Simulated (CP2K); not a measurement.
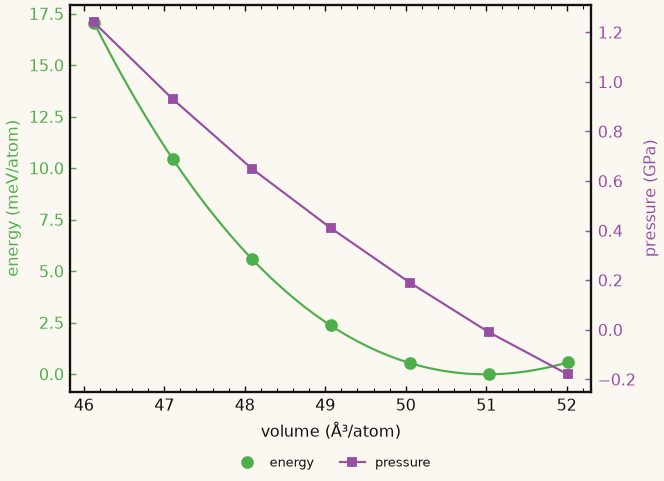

Energy and pressure against volume for CsBr, space group Fm-3m (No. 225).

A third-order Birch–Murnaghan fit gives V0 = 51.00 Å³/atom, B0 = 9.6 GPa and B′ = 5.0. The energy is 17.04 meV/atom at volume 46.13 Å³/atom and 0.58 meV/atom at 52.01 Å³/atom; the lowest computed point is at volume 51.03 Å³/atom (0.00 meV/atom). The pressure falls from 1.24 GPa at volume 46.13 Å³/atom to −0.18 GPa at 52.01 Å³/atom, and changes sign near 50.98 Å³/atom.

Method: DFT in Gaussian orbitals with a plane-wave density, no spin polarisation; energies at scaled volumes of the given cell, shape and fractions fixed, counted from the fit's minimum, third-order Birch-Murnaghan fit (CP2K 2026.2). Level: revPBE with D3(BJ).

- k mesh: 6×6×6
- occupations: Gaussian
- smearing width: 0.05 eV
- potentials: GTH PBE with UZH TZVP basis
- density cutoff: 6123 eV
- program settings: ngrids 4, basis sets Cs TZVP-MOLOPT-PBE-GTH-q9, basis sets Br TZVP-MOLOPT-PBE-GTH-q7, cutoff ry 450 Ry, rel cutoff ry 60 Ry

Cell as given: a = 5.177 Å, b = 5.177 Å, c = 5.177 Å, α = 60.00°, β = 60.00°, γ = 60.00°; 2 atoms.

The revPBE+D3(BJ) equation of state behind this (2 atoms in its input) took 7 min (wall time) on one thread of AMD EPYC 7R43 (Zen 3). The host was shared with other jobs.
